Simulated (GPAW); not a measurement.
# AlP (F-43m): refractive index against wavelength

The refractive index of AlP (F-43m) below the direct gap (3.34 eV on the mesh) is read from one computed spectrum, n = √(Re ε).

Symmetry: F-43m, No. 216, cubic system. The conventional cell has a = 5.451 Å, b = 5.451 Å, c = 5.451 Å, α = 90.00°, β = 90.00°, γ = 90.00°. P on site c has 4 Al at 2.36 Å as nearest neighbours. Around Al on site a lie 4 P at 2.36 Å.

Method: GPAW 26.7.0, PBE, RPA, k-mesh 11×11×11, local fields up to 60 eV, Lorentzian half width 0.15 eV.

Launch of the response step: `OMP_NUM_THREADS=1 python df.py`. The run took 23 s, its band step included, on 1 thread of Arm Neoverse V2, on a shared host.

```tsv
wavelength (nm)	photon energy E (eV)	n
1550	0.800	2.7748
1310	0.946	2.7877
1064	1.165	2.8118
850	1.459	2.8542
700	1.771	2.9143
633	1.959	?
532	2.331	3.0757
```

In the single-oscillator model n² − 1 = E₀E_d/(E₀² − E²), so 1/(n² − 1) = E₀/E_d − E²/(E₀E_d) is linear in E².

Working, on the rows shown:

| x = E² (eV²) | y = 1/(n² − 1) |
| --- | --- |
| 0.639837 | 0.149265 |
| 0.895757 | 0.147683 |
| 1.35784 | 0.144797 |
| 2.12762 | 0.139929 |
| 3.13716 | 0.133455 |
| 5.43137 | 0.118204 |

Means: x̄ = 2.2649, ȳ = 0.13889. Σ(x − x̄)(y − ȳ) = -0.1046, Σ(x − x̄)² = 16.14. Slope = -0.1046 / 16.14 = -0.006482; intercept = ȳ − slope · x̄ = 0.15357. Turned back into n, the line misses the rows shown by at most 0.0021.

Question: What does the fit predict for the withheld row, and how well does it do?

Answer: At x = 3.8364 the line gives y = 0.1287, that is 2.9614. The run gave 2.9595, so the interpolation is off by 0.0019, 0.6 % of the range in the table.

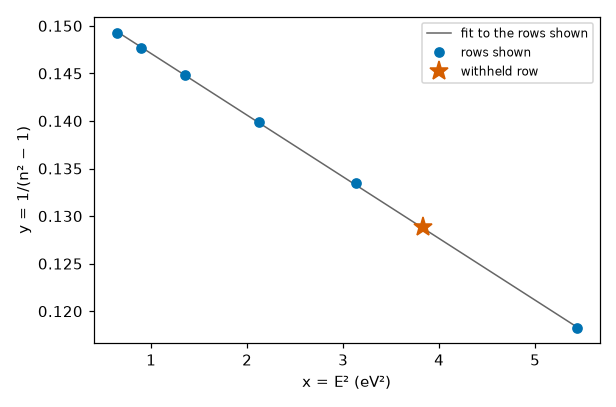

Refitted with all rows, the slope is -0.006468 and the intercept 0.15356. These give E₀ = √(intercept/−slope) = 4.87 eV and E_d = E₀/intercept = 31.7 eV; E₀ is 1.5 times the direct gap. The electronic limit at long wavelengths, without lattice vibrations, is n = √(1 + 1/intercept) = 2.741. The cell comes from an older database entry, whose edges can be off by a per cent or so. Excitons are left out; PBE gaps are as a rule too small. The values come from a sum over the points of one k-mesh and carry its error, which grows as the direct gap shrinks.

[Logs are printed without paths, hosts, clocks, repeated set-up lines and the standing remarks that a program may print on its own settings, such as how far it seeks lower states.]
